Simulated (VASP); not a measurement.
# Geometry relaxation of C (part 1 of 3)

The run: geometry relaxation of C (4 atoms in the cell). Method and program: Kohn-Sham DFT of a periodic cell, PBEsol, VASP PAW PBE potentials, recommended, no spin polarisation (VASP 6.6.1).

The structure derives from an entry of the Crystallography Open Database.

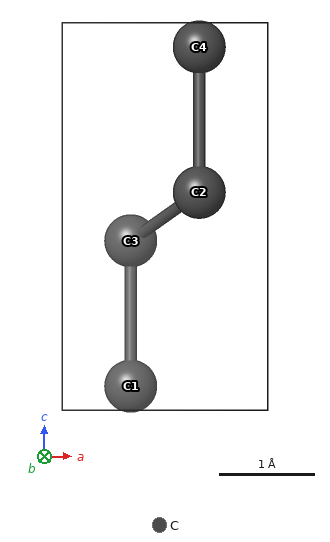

Fig. 1: The starting structure (ball-and-stick view of the cell of the calculation, along the b axis; atoms are numbered from 1 in the order of the input).

### Results in brief

- outcome: converged
- space group (tolerance 0.01 Å): P6₃/mmc (194)
- electrons treated: 16
- free energy: −38.4140 eV
- Fermi energy: 10.232 eV
- gap on the k-point mesh: 3.05 eV
- pressure: 0.00 GPa
- final volume: 22.52 Å³
- largest force (length of the vector) at the end: under 0.001 eV/Å
- final cell: a = 2.500 Å, b = 2.500 Å, c = 4.162 Å, α = 90.00°, β = 90.00°, γ = 120.00°
- hardware: 1 thread of Intel Xeon (Granite Rapids), 64 GiB of memory available, shared host
- wall time: 36 s
- peak memory: 0.14 GiB

### INCAR
```
SYSTEM = C
  ALGO = Fast
  EDIFF = 1E-6
  EDIFFG = -0.005
  ENCUT = 600
  GGA = PS
  IBRION = 2
  ISIF = 3
  ISMEAR = 0
  LASPH = .True.
  LCHARG = .False.
  LREAL = .False.
  LWAVE = .False.
  NELM = 100
  NSW = 100
  PREC = Accurate
  SIGMA = 0.02
```

### KPOINTS
```
k-points
0
Gamma
  12 12 6
  0 0 0
```

### POSCAR
```
C
1.0
    2.5221000000      0.0000000000      0.0000000000
   -1.2610500000      2.1842026709      0.0000000000
    0.0000000000      0.0000000000      4.1186000000
C
4
Direct
    0.3333333333      0.6666666667      0.0625000000
    0.6666666667      0.3333333333      0.5625000000
    0.3333333333      0.6666666667      0.4375000000
    0.6666666667      0.3333333333      0.9375000000
```

Command:
```bash
cat potpaw_PBE.64/C/POTCAR > POTCAR
mpirun -np 1 vasp_std > vasp.out
```

### OSZICAR
```
N       E                     dE             d eps       ncg     rms          rms(c)
DAV:   1     0.354631036760E+02    0.35463E+02   -0.95257E+03  1824   0.145E+03
DAV:   2    -0.371370604488E+02   -0.72600E+02   -0.66618E+02  2640   0.231E+02
DAV:   3    -0.397007167345E+02   -0.25637E+01   -0.25463E+01  2392   0.406E+01
DAV:   4    -0.397237033253E+02   -0.22987E-01   -0.22958E-01  2236   0.426E+00
DAV:   5    -0.397241263741E+02   -0.42305E-03   -0.42288E-03  2384   0.515E-01    0.785E+00
RMM:   6    -0.387302926386E+02    0.99383E+00   -0.60204E-01  1824   0.621E+00    0.462E+00
RMM:   7    -0.383836136086E+02    0.34668E+00   -0.97159E-01  1824   0.826E+00    0.907E-01
RMM:   8    -0.383886317174E+02   -0.50181E-02   -0.55415E-02  1824   0.245E+00    0.170E-01
RMM:   9    -0.383891352898E+02   -0.50357E-03   -0.12840E-02  1838   0.102E+00    0.828E-02
RMM:  10    -0.383891997228E+02   -0.64433E-04   -0.18805E-03  1827   0.399E-01    0.330E-02
RMM:  11    -0.383892189635E+02   -0.19241E-04   -0.47045E-04  1861   0.175E-01    0.234E-03
RMM:  12    -0.383892266216E+02   -0.76580E-05   -0.73007E-05  1829   0.732E-02    0.310E-03
RMM:  13    -0.383892286387E+02   -0.20172E-05   -0.16309E-05  1659   0.296E-02    0.168E-03
RMM:  14    -0.383892292651E+02   -0.62638E-06   -0.31969E-06  1356   0.134E-02
   1 F= -.38389229E+02 E0= -.38389229E+02  d E =-.383892E+02
       N       E                     dE             d eps       ncg     rms          rms(c)
DAV:   1    -0.384479436298E+02   -0.58715E-01   -0.44740E+00  2148   0.207E+01    0.145E+00
RMM:   2    -0.384013455293E+02    0.46598E-01   -0.11642E-01  1824   0.332E+00    0.832E-01
RMM:   3    -0.383778197319E+02    0.23526E-01   -0.54900E-02  1824   0.203E+00    0.714E-02
RMM:   4    -0.383780658506E+02   -0.24612E-03   -0.29752E-03  1825   0.603E-01    0.512E-02
RMM:   5    -0.383780604962E+02    0.53544E-05   -0.42500E-04  1829   0.206E-01    0.295E-02
RMM:   6    -0.383780459944E+02    0.14502E-04   -0.98812E-05  1836   0.879E-02    0.283E-03
RMM:   7    -0.383780478302E+02   -0.18357E-05   -0.19139E-05  1771   0.360E-02    0.159E-03
RMM:   8    -0.383780480471E+02   -0.21696E-06   -0.32409E-06  1410   0.144E-02
   2 F= -.38378048E+02 E0= -.38378048E+02  d E =0.111812E-01
       N       E                     dE             d eps       ncg     rms          rms(c)
DAV:   1    -0.384346345976E+02   -0.56587E-01   -0.13204E+00  1976   0.112E+01    0.788E-01
RMM:   2    -0.384208330996E+02    0.13801E-01   -0.32505E-02  1824   0.176E+00    0.451E-01
RMM:   3    -0.384139316639E+02    0.69014E-02   -0.16158E-02  1824   0.110E+00    0.394E-02
RMM:   4    -0.384140001272E+02   -0.68463E-04   -0.87087E-04  1825   0.325E-01    0.281E-02
RMM:   5    -0.384139966596E+02    0.34677E-05   -0.12310E-04  1828   0.112E-01    0.156E-02
RMM:   6    -0.384139927338E+02    0.39258E-05   -0.28548E-05  1838   0.470E-02    0.142E-03
RMM:   7    -0.384139933035E+02   -0.56971E-06   -0.51582E-06  1522   0.192E-02
   3 F= -.38413993E+02 E0= -.38413993E+02  d E =-.247640E-01
       N       E                     dE             d eps       ncg     rms          rms(c)
DAV:   1    -0.384139902330E+02    0.25008E-05   -0.36896E-04  2220   0.187E-01    0.130E-02
RMM:   2    -0.384139864561E+02    0.37769E-05   -0.89447E-06  1719   0.293E-02    0.749E-03
RMM:   3    -0.384139845865E+02    0.18695E-05   -0.43769E-06  1696   0.181E-02    0.648E-04
RMM:   4    -0.384139846090E+02   -0.22448E-07   -0.21661E-07  1084   0.519E-03
   4 F= -.38413985E+02 E0= -.38413985E+02  d E =-.247553E-01
       N       E                     dE             d eps       ncg     rms          rms(c)
DAV:   1    -0.384138764892E+02    0.10810E-03   -0.20096E-02  1952   0.134E+00    0.334E-02
RMM:   2    -0.384138822224E+02   -0.57332E-05   -0.21919E-04  1824   0.142E-01    0.196E-02
RMM:   3    -0.384138771889E+02    0.50335E-05   -0.40427E-05  1824   0.601E-02    0.392E-03
RMM:   4    -0.384138776145E+02   -0.42560E-06   -0.47330E-06  1578   0.204E-02
   5 F= -.38413878E+02 E0= -.38413878E+02  d E =0.106995E-03
       N       E                     dE             d eps       ncg     rms          rms(c)
DAV:   1    -0.384140188128E+02   -0.14162E-03   -0.91052E-03  1920   0.904E-01    0.224E-02
RMM:   2    -0.384140211995E+02   -0.23867E-05   -0.97726E-05  1824   0.944E-02    0.133E-02
RMM:   3    -0.384140186264E+02    0.25730E-05   -0.17973E-05  1822   0.401E-02    0.264E-03
RMM:   4    -0.384140187629E+02   -0.13650E-06   -0.20626E-06  1275   0.135E-02
   6 F= -.38414019E+02 E0= -.38414019E+02  d E =-.341539E-04
       N       E                     dE             d eps       ncg     rms          rms(c)
DAV:   1    -0.384140416211E+02   -0.22995E-04   -0.11101E-03  2068   0.325E-01    0.225E-02
RMM:   2    -0.384140301610E+02    0.11460E-04   -0.26639E-05  1822   0.502E-02    0.129E-02
RMM:   3    -0.384140243830E+02    0.57780E-05   -0.13480E-05  1824   0.317E-02    0.116E-03
RMM:   4    -0.384140244334E+02   -0.50472E-07   -0.68320E-07  1170   0.918E-03
   7 F= -.38414024E+02 E0= -.38414024E+02  d E =-.567050E-05
       N       E                     dE             d eps       ncg     rms          rms(c)
DAV:   1    -0.384140322463E+02   -0.78633E-05   -0.18535E-04  2024   0.132E-01    0.927E-03
RMM:   2    -0.384140303359E+02    0.19104E-05   -0.42272E-06  1447   0.200E-02    0.530E-03
RMM:   3    -0.384140293680E+02    0.96787E-06   -0.20907E-06  1186   0.125E-02
   8 F= -.38414029E+02 E0= -.38414029E+02  d E =-.106051E-04
```

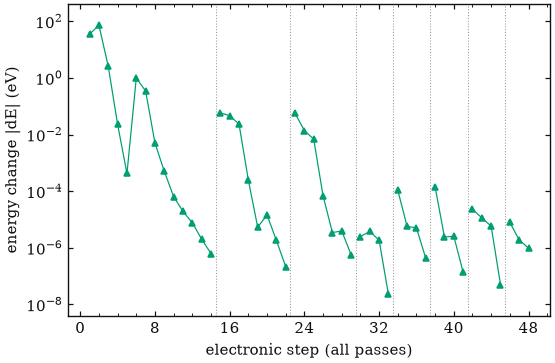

Fig. 2: Convergence of the self-consistent field: energy change |dE| against the electronic step. Each stretch between dotted lines is the SCF of one geometry step of a relaxation. The 8 ionic steps take 3 to 14 electronic steps each. The density is held fixed in the first few steps, and dE rises again when its update begins.

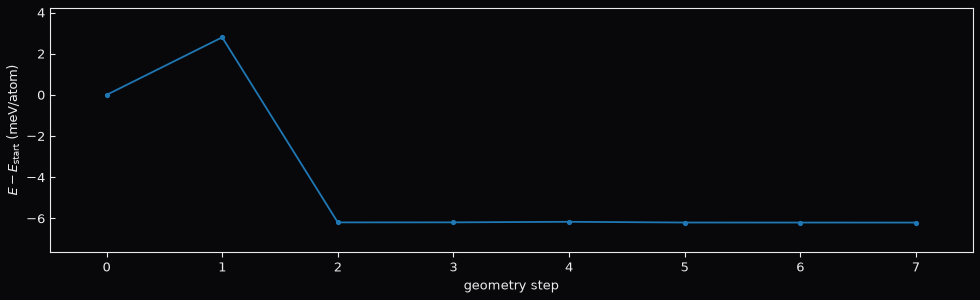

Fig. 3: Progress of the relaxation, step by step (steps are counted from 0).

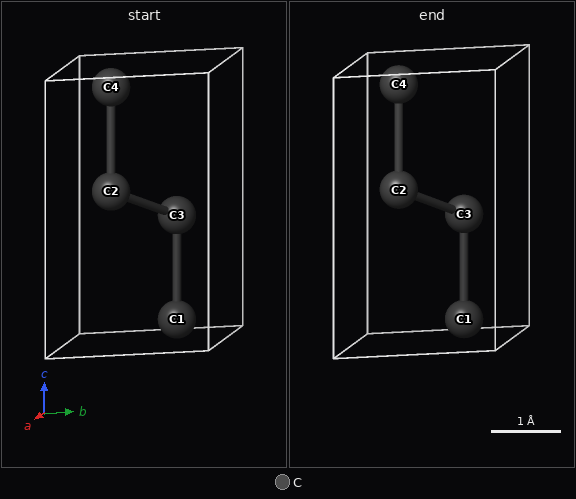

Fig. 4: Before (left) and after (right) the relaxation, at one scale (ball-and-stick view of the cell of the calculation, seen slightly off an axis). The atoms keep their places relative to the cell (all moves are under 0.005 Å). The drawn cell changes as follows: a = b 2.522 → 2.500 Å (−0.9 %), c 4.119 → 4.162 Å (+1.1 %); the volume changes by −0.7 %. Among the contacts that change: C1–C3 1.544 → 1.558 Å, C1–C4 1.544 → 1.535 Å. The space group stays P6_3/mmc (No. 194). Over 7 geometry steps the energy falls by 6.2 meV per atom. Largest force component: 0.036 eV/Å at the start, under 0.0001 eV/Å at the end. (Atoms are counted from 1 in the order of the input.)

### Parts of OUTCAR
```
SYSTEM = C
   EDIFF = 1E-6
   EDIFFG = -0.005
   ENCUT = 600
   GGA = PS
   IBRION = 2
   ISIF = 3
   ISMEAR = 0
   LASPH = .True.
   LREAL = .False.
   NELM = 100
   NSW = 100
   PREC = Accurate

 ion  position               nearest neighbor table
   1  0.333  0.667  0.062-   4 1.54   4 1.54   4 1.54   3 1.54
   2  0.667  0.333  0.562-   3 1.54   3 1.54   3 1.54   4 1.54
   3  0.333  0.667  0.438-   2 1.54   2 1.54   2 1.54   1 1.54
   4  0.667  0.333  0.938-   1 1.54   1 1.54   1 1.54   2 1.54

  LATTYP: Found a hexagonal cell.
 ALAT       =     2.5221000000
 C/A-ratio  =     1.6330042425

  Lattice vectors:

 A1 = (   2.5221000000,   0.0000000000,   0.0000000000)
 A2 = (  -1.2610500000,   2.1842026709,   0.0000000000)
 A3 = (   0.0000000000,   0.0000000000,   4.1186000000)

Analysis of symmetry for initial positions (statically):
=====================================================================
 Subroutine PRICEL returns:
 Original cell was already a primitive cell.

 Routine SETGRP: Setting up the symmetry group for a
 hexagonal supercell.

 Subroutine GETGRP returns: Found 24 space group operations
 (whereof 12 operations were pure point group operations)
 out of a pool of 24 trial point group operations.

The static configuration has the point symmetry D_3d.
 The point group associated with its full space group is D_6h.

Analysis of symmetry for dynamics (positions and initial velocities):
=====================================================================
 Subroutine PRICEL returns:
 Original cell was already a primitive cell.

 Routine SETGRP: Setting up the symmetry group for a
 hexagonal supercell.

 Subroutine GETGRP returns: Found 24 space group operations
 (whereof 12 operations were pure point group operations)
 out of a pool of 24 trial point group operations.

The dynamic configuration has the point symmetry D_3d.
 The point group associated with its full space group is D_6h.

 Subroutine INISYM returns: Found 24 space group operations
 (whereof 12 operations are pure point group operations),
 and found     1 'primitive' translations

----------------------------------------------------------------------------------------

                                     Primitive cell

  volume of cell :      22.6885

  direct lattice vectors                    reciprocal lattice vectors
     2.522100000  0.000000000  0.000000000     0.396494984  0.228916486  0.000000000
    -1.261050000  2.184202671  0.000000000     0.000000000  0.457832972  0.000000000
     0.000000000  0.000000000  4.118600000     0.000000000  0.000000000  0.242800952

  length of vectors
     2.522100000  2.522100000  4.118600000     0.457832972  0.457832972  0.242800952

  position of ions in fractional coordinates (direct lattice)
     0.333333333  0.666666667  0.062500000
     0.666666667  0.333333333  0.562500000
     0.333333333  0.666666667  0.437500000
     0.666666667  0.333333333  0.937500000

  ion indices of the primitive-cell ions
   primitive index   ion index
                 1           1
                 2           2
                 3           3
                 4           4

----------------------------------------------------------------------------------------

 KPOINTS: k-points

Automatic generation of k-mesh.
 Grid dimensions read from file:
 generate k-points for:   12   12    6

 Generating k-lattice:

  Cartesian coordinates                     Fractional coordinates (reciprocal lattice)
     0.033041249  0.019076374  0.000000000     0.083333333  0.000000000  0.000000000
     0.000000000  0.038152748  0.000000000     0.000000000  0.083333333  0.000000000
     0.000000000  0.000000000  0.040466825     0.000000000  0.000000000  0.166666667

  Length of vectors
     0.038152748  0.038152748  0.040466825

  Shift w.r.t. Gamma in fractional coordinates (k-lattice)
     0.000000000  0.000000000  0.000000000

 Subroutine IBZKPT returns following result:
 ===========================================

 Found     76 irreducible k-points:

 Following reciprocal coordinates:
            Coordinates               Weight
  0.000000  0.000000  0.000000      1.000000
  0.083333  0.000000  0.000000      6.000000
  0.166667  0.000000  0.000000      6.000000
  0.250000  0.000000  0.000000      6.000000
  0.333333  0.000000  0.000000      6.000000
  0.416667  0.000000  0.000000      6.000000
  0.500000  0.000000  0.000000      3.000000
  0.083333  0.083333  0.000000      6.000000
  0.166667  0.083333  0.000000     12.000000
  0.250000  0.083333  0.000000     12.000000
  0.333333  0.083333  0.000000     12.000000
  0.416667  0.083333  0.000000     12.000000
  0.166667  0.166667  0.000000      6.000000
  0.250000  0.166667  0.000000     12.000000
  0.333333  0.166667  0.000000     12.000000
  0.416667  0.166667  0.000000      6.000000
  0.250000  0.250000  0.000000      6.000000
  0.333333  0.250000  0.000000     12.000000
  0.333333  0.333333  0.000000      2.000000
  0.000000  0.000000  0.166667      2.000000
  0.083333  0.000000  0.166667     12.000000
  0.166667  0.000000  0.166667     12.000000
  0.250000  0.000000  0.166667     12.000000
  0.333333  0.000000  0.166667     12.000000
 [... further k-points ...]
```
